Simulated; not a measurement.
BN: geometry relaxation (part 1 of 2)

System: BN (R3m, 2 atoms in the cell).
Method: DFT LDA, scalar-relativistic, plane waves, PAW, no spin polarisation.

The structure derives from a Materials Project entry. It belongs to a series of runs on one base structure; here: relaxed at 11 GPa.

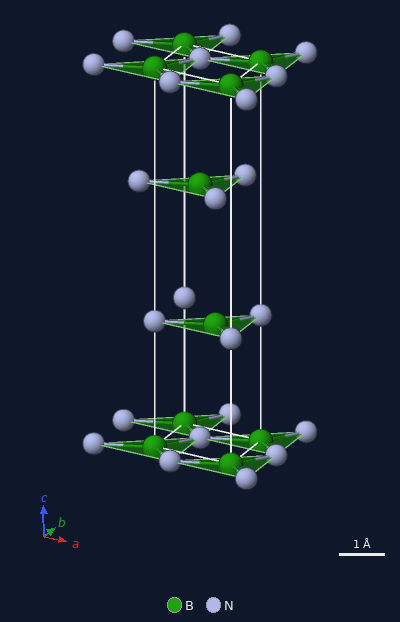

The structure as given in the input (polyhedral view of the cell 3 times as large as that of the calculation, set on its symmetry axes, seen slightly off an axis; polyhedra are completed across the faces of the cell).

### Results in brief

| quantity | value |
| --- | --- |
| outcome | converged |
| space group (tolerance 0.01 Å) | R3m (160) |
| electrons treated | 8 |
| free energy | −526.2788 eV |
| Fermi energy | 7.028 eV |
| gap on the k-point mesh | 3.56 eV |
| pressure | 10.99 GPa |
| final volume | 14.64 Å³ |
| largest force (length of the vector) at the end | under 0.001 eV/Å |
| final cell | a = 2.470 Å, b = 2.470 Å, c = 3.116 Å, α = 90.00°, β = 113.34°, γ = 120.00° |
| hardware | 1 thread of Intel Xeon @ 2.50GHz (Skylake/Cascade Lake), 32 GiB of memory available, shared host |
| wall time | 32 s |
| peak memory | 0.38 GiB |

Warnings of the run: the structure was made exactly symmetric. The cell was relaxed to the target pressure of the input; what is minimised is then the enthalpy E + pV.

### Input
```yaml
crystal:
  lattice:
    - [2.4678408519, 0.0024414818, -0.2372585401]
    - [-1.2246344745, 2.1425474516, 0.2372696094]
    - [-0.9563934892, -0.8784700296, 2.9962270146]
  atoms:
    - { symbol: B, position: [0.9919098603, 0.9918586468, -0.0048454929] }
    - { symbol: "N", position: [0.6562391397, 0.3240253532, 0.9916504929] }
basis:
  ecutwfc: 420
kpoints:
  mp_grid: { grid: [12, 12, 12] }
hamiltonian:
  xc: lda
scf:
  occupations: { method: fixed }
output:
  forces: true
  stress: true
  eigenvalues: true
  write_density: true
  write_potential: true
  elf: true
  volumetric_format: npy
relax:
  adjacent_minimum: "off"
  f_tol: 0.001
  max_steps: 60
  cell: { stress_tol: 0.02, p_target: 11.0 }
```

Run as:
```bash
dft run input.yaml --threads 1 --pin off --max-ram 3072MiB --backend cpu --events-out ev --progress --plain --runs-dir out
```

### What the program printed
```
Warning: the atoms were moved onto the symmetric positions of the space group found under crystal.symmetry.tolerance 1.0e-5 (fractional; no operation is sought that the atoms, as they stand in a round, miss by more than twice it, and no atom is moved by as much as it), and the run uses the moved positions. Before a round's move an operation carried an atom to 5.12e-6 Å from where it should land, the largest such distance. Atom 0 (counting from 0) moved farthest, by 2.96e-6 Å; the longest move in fractions of the cell, of whichever atom, is 0.09 of the tolerance, in 1 round. To run the atoms as typed, lower crystal.symmetry.tolerance until the operations that they miss are no longer found, or set crystal.symmetry.detect: false (a key that needs symmetry detection or time reversal refuses this as the deck is read). The positions used, in the order of the run's atom list: position: [0.9919091714, 0.9918593357, -0.0048454929]; position: [0.6562398286, 0.3240246643, 0.9916504929]; The lattice was moved too: crystal.lattice misses the space group found at crystal.symmetry.tolerance 1.0e-5 in a digit that the deck types, which is why this is a warning: making the lattice exact moves one of its numbers by a whole unit of that number's last typed decimal, or more. The operation that it misses by the most changes a squared length by the fraction 4.58e-6. The run uses the lattice that is a stretch of the typed one, with no rotation, onto the one that keeps every operation to a double's rounding (on a very oblique basis the stretch itself rounds by more); the deck's lattice vector that moved farthest moved by 4.09e-6 Å. To run the lattice as typed, set crystal.symmetry.detect: false, as for the atoms. crystal.lattice made exact, in Å and degrees: [[2.467840820951706, 0.0024412219526731256, -0.23726137626750274], [-1.2246346845954308, 2.1425472955438973, 0.23727244558090232], [-0.9563966985769693, -0.8784678916709038, 2.9962283840890587]]. Pasted over the deck's crystal.lattice, beside positions in fractional coordinates, it runs the same cell (given as lengths and angles, that cell in the form's own orientation, a rigid turn of the misfit's size from the one run here, for which a checkpoint.post_process_only pass over this run's state can be refused: where this run relaxes nothing, give such a pass this deck's own crystal.lattice, as typed; behind a relaxation, as crystal.lattice, the state's own cell, identity.cell in its checkpoint.json), and a matrix so pasted ends this notice, except on a very skew basis of the lattice, where the rounding of the pasted numbers themselves can read as a misfit: the cell is then moved again, and that move is told again. The lattice as run is in this notice's lattice.as_run_ang field (Run.prep()["deck_notices"] in Python, the deck_notice line of an events file, deck_notices of dft run --dry-run=json, or deck_notices in record.json in the deck's checkpoint.write directory).
Engine: dft, x86_64-unknown-linux-gnu
Pseudopotentials: kind: paw
Pseudopotential: B, paw, valence charge 3, recommended cutoff 420 eV (normal), B.paw
Pseudopotential: N, paw, valence charge 5, recommended cutoff 420 eV (normal), N.paw
Functional definition: SPW92
  exchange = slater_x
  correlation = pw_c
Crystal: 2 atoms, lattice volume = 15.624 Å³
Basis set: ecut = 420 eV, 291 PW (Γ)
Bands: 8, of which v1, the nominal top of the filled ones, is band 4 counted from 1 (3 counted from 0)
Symmetry: 6 space group operations
Space group: R3m (ITA 160), of the structure as read, at distance tolerance 2.5e-5 Å
k-points: 189 of 1728 (time reversal used)
Non-local potential: B, projectors of the file, l = 0: 2, l = 1: 2, l = 2: 1
Non-local potential: N, projectors of the file, l = 0: 2, l = 1: 2, l = 2: 1
PAW form: soft (Blöchl's): semilocal exchange-correlation on the pseudo side does not see the compensation charge
PAW frozen core: B, regenerated for the run's functional, and the local potential with it (the file was generated under x = pbe(κ = 0.804, μ = 0.2195149727645171), c = pbe(β = 0.06672455060314922))
PAW frozen core: N, regenerated for the run's functional, and the local potential with it (the file was generated under x = pbe(κ = 0.804, μ = 0.2195149727645171), c = pbe(β = 0.06672455060314922))
PAW one-centre angular grid: B, 110 points (default); XC on 64 Gauss nodes
PAW one-centre angular grid: N, 110 points (default); XC on 64 Gauss nodes
Initial density: superposition of atomic densities (neutral atoms: chi_scale 0, normalization atom), corrected by the library's trained network
Initial wavefunctions: pseudopotential atomic-orbital guess
Functional: x = slater, c = lda
SCF iter   1: F=—  HF=-526.329022 eV  |F-HF|=—  |Δ(HF+E_count)|=         —  Δρ=8.75e-3  dr2=9.94e-3  ethr=1.77e-3  ⟨swp⟩=4.0  Hψ=8445  notcnv=0  defer=341
preconditioner: auto → none  [insulator: Δε(μ)=3.643 eV  Ē_g=19.096 eV  n_scr=2 (ndim 8)  ℏωp=26.6 eV  f_vac=0.000  ε∞_Penn≈2.9]
SCF iter   2: F=—  HF=-526.326907 eV  |F-HF|=—  |Δ(HF+E_count)|=   2.11e-3  Δρ=3.96e-3  dr2=1.04e-3  ethr=1.24e-4  ⟨swp⟩=2.3  Hψ=3536  notcnv=0  defer=371
SCF iter   3: F=—  HF=-526.326626 eV  |F-HF|=—  |Δ(HF+E_count)|=   2.81e-4  Δρ=1.60e-3  dr2=1.57e-4  ethr=1.30e-5  ⟨swp⟩=2.4  Hψ=2518  notcnv=0  defer=371
SCF iter   4: F=—  HF=-526.326600 eV  |F-HF|=—  |Δ(HF+E_count)|=   2.59e-5  Δρ=2.80e-4  dr2=5.27e-6  ethr=1.97e-6  ⟨swp⟩=1.0  Hψ=1512  notcnv=0  defer=137
SCF iter   5: F=—  HF=-526.326600 eV  |F-HF|=—  |Δ(HF+E_count)|=   4.93e-7  Δρ=2.94e-5  dr2=6.68e-8  ethr=6.59e-8  ⟨swp⟩=1.8  Hψ=2095  notcnv=0
SCF iter   6: F=-526.326600 eV  HF=-526.326600 eV  |F-HF|=2.95e-9  |Δ(HF+E_count)|=   7.47e-9  Δρ=8.00e-6  dr2=4.67e-9  ethr=8.35e-10  ⟨swp⟩=6.7  Hψ=10012  notcnv=0
SCF 1 converged in 6 iterations: F = -526.326600 eV  dr2 = 4.67e-9
  greatest PAW one-centre occupation: 0.795 electrons in one spin orbital (limit 2), on the N atom at site 1 (counted from 0), in its partial waves of l = 0
relax step   1: F+E_penalty+E_count = -526.32659992 eV  Δ(F+E_penalty+E_count) = +0.000e0 eV  max|allowed force component| = 6.227e-5 eV/Å  Δτ_max = 0.0000 Å  P = +4.989 GPa  Ω = 15.624 Å³  (6 SCF iters, dr2 threshold 1.00e-7 eV, accepted)
Crystal: 2 atoms, lattice volume = 14.777 Å³
Basis set: ecut = 420 eV, 285 PW (Γ)
Initial density: handed on by an earlier stage of this run
Initial wavefunctions: those handed on with the density
iter 1 solved again at ethr=1.64e-4 eV; its pass at ethr=3.10e-3 eV (dr2=1.31e-2 eV) is discarded
SCF iter   1: F=—  HF=-526.296054 eV  |F-HF|=—  |Δ(HF+E_count)|=         —  Δρ=9.05e-3  dr2=1.40e-2  ethr=1.64e-4  ⟨swp⟩=1.0  Hψ=12348  notcnv=0  defer=55
preconditioner: auto → none  [insulator: Δε(μ)=3.640 eV  Ē_g=19.502 eV  n_scr=2 (ndim 8)  ℏωp=27.3 eV  f_vac=0.000  ε∞_Penn≈3.0]
SCF iter   2: F=—  HF=-526.291644 eV  |F-HF|=—  |Δ(HF+E_count)|=   4.41e-3  Δρ=4.07e-3  dr2=1.57e-3  ethr=1.64e-4  ⟨swp⟩=2.6  Hψ=2508  notcnv=0  defer=373
SCF iter   3: F=—  HF=-526.291260 eV  |F-HF|=—  |Δ(HF+E_count)|=   3.84e-4  Δρ=1.32e-3  dr2=2.13e-4  ethr=1.96e-5  ⟨swp⟩=2.5  Hψ=2559  notcnv=0  defer=373
SCF iter   4: F=—  HF=-526.291233 eV  |F-HF|=—  |Δ(HF+E_count)|=   2.71e-5  Δρ=3.22e-4  dr2=5.48e-6  ethr=2.67e-6  ⟨swp⟩=2.6  Hψ=2256  notcnv=0  defer=364
SCF iter   5: F=—  HF=-526.291235 eV  |F-HF|=—  |Δ(HF+E_count)|=   1.84e-6  Δρ=1.28e-5  dr2=1.11e-8  ethr=2.50e-9  ⟨swp⟩=7.9  Hψ=10936  notcnv=0
SCF iter   6: F=-526.291235 eV  HF=-526.291235 eV  |F-HF|=5.68e-13  |Δ(HF+E_count)|=  9.76e-10  Δρ=1.49e-6  dr2=8.69e-11  ethr=1.39e-10  ⟨swp⟩=4.6  Hψ=6934  notcnv=0
SCF 2 converged in 6 iterations: F = -526.291235 eV  dr2 = 8.69e-11
  greatest PAW one-centre occupation: 0.796 electrons in one spin orbital (limit 2), on the N atom at site 1 (counted from 0), in its partial waves of l = 0
relax step   2: F+E_penalty+E_count = -526.29123503 eV  Δ(F+E_penalty+E_count) = +3.536e-2 eV  max|allowed force component| = 8.554e-2 eV/Å  Δτ_max = 0.0000 Å  P = +10.052 GPa  Ω = 14.777 Å³  energy of the carried Pulay correction = +5.179e-3 eV  (6 SCF iters, dr2 threshold 2.00e-7 eV, accepted)
Crystal: 2 atoms, lattice volume = 14.712 Å³
iter 1 solved again at ethr=2.21e-6 eV; its pass at ethr=3.10e-3 eV (dr2=1.76e-4 eV) is discarded
SCF iter   1: F=—  HF=-526.287701 eV  |F-HF|=—  |Δ(HF+E_count)|=         —  Δρ=1.08e-3  dr2=1.70e-4  ethr=2.21e-6  ⟨swp⟩=2.4  Hψ=10775  notcnv=0  defer=373
preconditioner: auto → none  [insulator: Δε(μ)=3.580 eV  Ē_g=19.486 eV  n_scr=2 (ndim 8)  ℏωp=27.4 eV  f_vac=0.000  ε∞_Penn≈3.0]
SCF iter   2: F=—  HF=-526.287642 eV  |F-HF|=—  |Δ(HF+E_count)|=   5.89e-5  Δρ=4.17e-4  dr2=1.57e-5  ethr=2.13e-6  ⟨swp⟩=2.5  Hψ=2340  notcnv=0  defer=373
SCF iter   3: F=—  HF=-526.287638 eV  |F-HF|=—  |Δ(HF+E_count)|=   4.17e-6  Δρ=1.35e-4  dr2=1.90e-6  ethr=1.97e-7  ⟨swp⟩=2.5  Hψ=2301  notcnv=0  defer=373
SCF iter   4: F=-526.287637 eV  HF=-526.287637 eV  |F-HF|=2.19e-8  |Δ(HF+E_count)|=   2.37e-7  Δρ=3.76e-5  dr2=6.59e-8  ethr=2.50e-9  ⟨swp⟩=8.5  Hψ=11414  notcnv=0
SCF 3 converged in 4 iterations: F = -526.287637 eV  dr2 = 6.59e-8
relax step   3: F+E_penalty+E_count = -526.28763748 eV  Δ(F+E_penalty+E_count) = +3.598e-3 eV  max|allowed force component| = 1.261e-2 eV/Å  Δτ_max = 0.0038 Å  P = +10.877 GPa  Ω = 14.712 Å³  energy of the carried Pulay correction = +5.572e-3 eV  (4 SCF iters, dr2 threshold 2.00e-7 eV, accepted)
Crystal: 2 atoms, lattice volume = 14.714 Å³
iter 1 solved again at ethr=1.49e-8 eV; its pass at ethr=3.10e-3 eV (dr2=1.19e-6 eV) is discarded
SCF iter   1: F=—  HF=-526.287751 eV  |F-HF|=—  |Δ(HF+E_count)|=         —  Δρ=1.33e-4  dr2=1.31e-6  ethr=1.49e-8  ⟨swp⟩=2.0  Hψ=10821  notcnv=0  defer=4
preconditioner: auto → none  [insulator: Δε(μ)=3.578 eV  Ē_g=19.482 eV  n_scr=2 (ndim 8)  ℏωp=27.4 eV  f_vac=0.000  ε∞_Penn≈3.0]
SCF iter   2: F=—  HF=-526.287751 eV  |F-HF|=—  |Δ(HF+E_count)|=   3.23e-7  Δρ=5.41e-5  dr2=1.41e-7  ethr=1.49e-8  ⟨swp⟩=2.5  Hψ=2109  notcnv=0  defer=4
SCF iter   3: F=-526.287751 eV  HF=-526.287751 eV  |F-HF|=7.39e-9  |Δ(HF+E_count)|=   1.75e-8  Δρ=1.68e-5  dr2=2.06e-8  ethr=1.43e-9  ⟨swp⟩=8.9  Hψ=9623  notcnv=0
SCF 4 converged in 3 iterations: F = -526.287751 eV  dr2 = 2.06e-8
relax step   4: F+E_penalty+E_count = -526.28775088 eV  Δ(F+E_penalty+E_count) = -1.134e-4 eV  max|allowed force component| = 8.728e-4 eV/Å  Δτ_max = 0.0006 Å  P = +10.978 GPa  Ω = 14.714 Å³  energy of the carried Pulay correction = +5.557e-3 eV  (3 SCF iters, dr2 threshold 1.15e-7 eV, accepted)
Crystal: 2 atoms, lattice volume = 14.711 Å³
iter 1 solved again at ethr=2.77e-9 eV; its pass at ethr=3.10e-3 eV (dr2=2.22e-7 eV) is discarded
SCF iter   1: F=—  HF=-526.287610 eV  |F-HF|=—  |Δ(HF+E_count)|=         —  Δρ=3.71e-5  dr2=2.08e-7  ethr=2.77e-9  ⟨swp⟩=2.2  Hψ=10718  notcnv=0
preconditioner: auto → none  [insulator: Δε(μ)=3.578 eV  Ē_g=19.483 eV  n_scr=2 (ndim 8)  ℏωp=27.4 eV  f_vac=0.000  ε∞_Penn≈3.0]
SCF iter   2: F=—  HF=-526.287610 eV  |F-HF|=—  |Δ(HF+E_count)|=   6.37e-8  Δρ=1.56e-5  dr2=2.11e-8  ethr=2.59e-9  ⟨swp⟩=2.4  Hψ=2162  notcnv=0
SCF iter   3: F=—  HF=-526.287610 eV  |F-HF|=—  |Δ(HF+E_count)|=   5.60e-9  Δρ=4.98e-6  dr2=2.41e-9  ethr=2.64e-10  ⟨swp⟩=2.6  Hψ=2291  notcnv=0
SCF iter   4: F=-526.287610 eV  HF=-526.287610 eV  |F-HF|=6.45e-11  |Δ(HF+E_count)|=  2.11e-10  Δρ=1.85e-6  dr2=3.18e-10  ethr=1.63e-11  ⟨swp⟩=6.9  Hψ=8505  notcnv=0
SCF 5 converged in 4 iterations: F = -526.287610 eV  dr2 = 3.18e-10
relax step   5: F+E_penalty+E_count = -526.28761012 eV  Δ(F+E_penalty+E_count) = +1.408e-4 eV  max|allowed force component| = 1.890e-5 eV/Å  Δτ_max = 0.0000 Å  P = +11.000 GPa  Ω = 14.711 Å³  energy of the carried Pulay correction = +5.571e-3 eV  (4 SCF iters, dr2 threshold 1.30e-9 eV, accepted)
Initial wavefunctions: pseudopotential atomic-orbital guess (no wavefunctions were taken with the density)
iter 1 solved again at ethr=9.04e-8 eV; its pass at ethr=3.10e-3 eV (dr2=7.23e-6 eV) is discarded
SCF iter   1: F=—  HF=-526.283844 eV  |F-HF|=—  |Δ(HF+E_count)|=         —  Δρ=4.43e-4  dr2=3.70e-6  ethr=9.04e-8  ⟨swp⟩=2.4  Hψ=12373  notcnv=0  defer=354
preconditioner: auto → none  [insulator: Δε(μ)=3.576 eV  Ē_g=19.483 eV  n_scr=2 (ndim 8)  ℏωp=27.4 eV  f_vac=0.000  ε∞_Penn≈3.0]
SCF iter   2: F=—  HF=-526.283846 eV  |F-HF|=—  |Δ(HF+E_count)|=   1.81e-6  Δρ=2.14e-4  dr2=9.18e-7  ethr=4.63e-8  ⟨swp⟩=2.4  Hψ=2301  notcnv=0  defer=130
SCF iter   3: F=—  HF=-526.283847 eV  |F-HF|=—  |Δ(HF+E_count)|=   3.19e-7  Δρ=6.63e-5  dr2=2.50e-7  ethr=1.15e-8  ⟨swp⟩=2.3  Hψ=2216  notcnv=0
SCF iter   4: F=—  HF=-526.283847 eV  |F-HF|=—  |Δ(HF+E_count)|=   2.47e-8  Δρ=6.16e-6  dr2=1.38e-9  ethr=3.13e-9  ⟨swp⟩=2.5  Hψ=2264  notcnv=0
SCF iter   5: F=—  HF=-526.283847 eV  |F-HF|=—  |Δ(HF+E_count)|=  5.05e-10  Δρ=4.80e-7  dr2=1.03e-11  ethr=1.73e-11  ⟨swp⟩=2.0  Hψ=2101  notcnv=0
SCF iter   6: F=-526.283847 eV  HF=-526.283847 eV  |F-HF|=3.41e-13  |Δ(HF+E_count)|=  1.48e-12  Δρ=2.94e-8  dr2=5.39e-14  ethr=1.00e-12  ⟨swp⟩=5.6  Hψ=7107  notcnv=0
SCF 6 converged in 6 iterations: F = -526.283847 eV  dr2 = 5.39e-14
relax step   6: F+E_penalty+E_count = -526.28384653 eV  Δ(F+E_penalty+E_count) = +3.764e-3 eV  max|allowed force component| = 3.613e-4 eV/Å  Δτ_max = 0.0000 Å  P = +10.615 GPa  Ω = 14.711 Å³  stress off target by 6.14e-1 GPa  SCF on the basis re-selected at this cell (its energy is not comparable with the rows above)  (6 SCF iters)
basis re-selected at this cell: Δ(F+E_penalty+E_count) = +3.764e-3 eV, ΔP = -0.385 GPa vs the last step (what re-selecting the basis moved, of the pressure what is left beyond the Pulay correction that the steps carried, after the strain that the cell walked since its last selection, with what the two solves' SCF thresholds leave and, on support functions, any second-order correction that the steps lacked; it is no measure of the basis error at this ecutwfc). This SCF's stress stands 6.14e-1 GPa from its target on what of the cell is left free (relax.cell.stress_tol is 2.00e-2 GPa) and its largest allowed force component is 3.61e-4 eV/Å (relax.f_tol is 1.00e-3 eV/Å): not within both, so this SCF does not close the relaxation
Crystal: 2 atoms, lattice volume = 14.642 Å³
iter 1 solved again at ethr=1.31e-6 eV; its pass at ethr=3.10e-3 eV (dr2=1.05e-4 eV) is discarded
SCF iter   1: F=—  HF=-526.279685 eV  |F-HF|=—  |Δ(HF+E_count)|=         —  Δρ=7.61e-4  dr2=9.46e-5  ethr=1.31e-6  ⟨swp⟩=2.0  Hψ=11283  notcnv=0  defer=371
preconditioner: auto → none  [insulator: Δε(μ)=3.570 eV  Ē_g=19.512 eV  n_scr=2 (ndim 8)  ℏωp=27.4 eV  f_vac=0.000  ε∞_Penn≈3.0]
SCF iter   2: F=—  HF=-526.279657 eV  |F-HF|=—  |Δ(HF+E_count)|=   2.75e-5  Δρ=3.48e-4  dr2=1.10e-5  ethr=1.18e-6  ⟨swp⟩=2.4  Hψ=2173  notcnv=0  defer=373
SCF iter   3: F=—  HF=-526.279655 eV  |F-HF|=—  |Δ(HF+E_count)|=   2.26e-6  Δρ=1.19e-4  dr2=1.57e-6  ethr=1.38e-7  ⟨swp⟩=2.5  Hψ=2237  notcnv=0  defer=373
SCF iter   4: F=-526.279655 eV  HF=-526.279655 eV  |F-HF|=6.54e-9  |Δ(HF+E_count)|=   1.11e-7  Δρ=2.68e-5  dr2=3.81e-8  ethr=2.50e-9  ⟨swp⟩=8.1  Hψ=11152  notcnv=0
SCF 7 converged in 4 iterations: F = -526.279655 eV  dr2 = 3.81e-8
relax step   7: F+E_penalty+E_count = -526.27965473 eV  Δ(F+E_penalty+E_count) = +4.192e-3 eV  max|allowed force component| = 8.529e-4 eV/Å  Δτ_max = 0.0006 Å  P = +10.987 GPa  Ω = 14.642 Å³  energy of the carried Pulay correction = +4.627e-4 eV  (4 SCF iters, dr2 threshold 2.00e-7 eV, accepted)
iter 1 solved again at ethr=3.71e-10 eV; its pass at ethr=3.10e-3 eV (dr2=2.97e-8 eV) is discarded
```
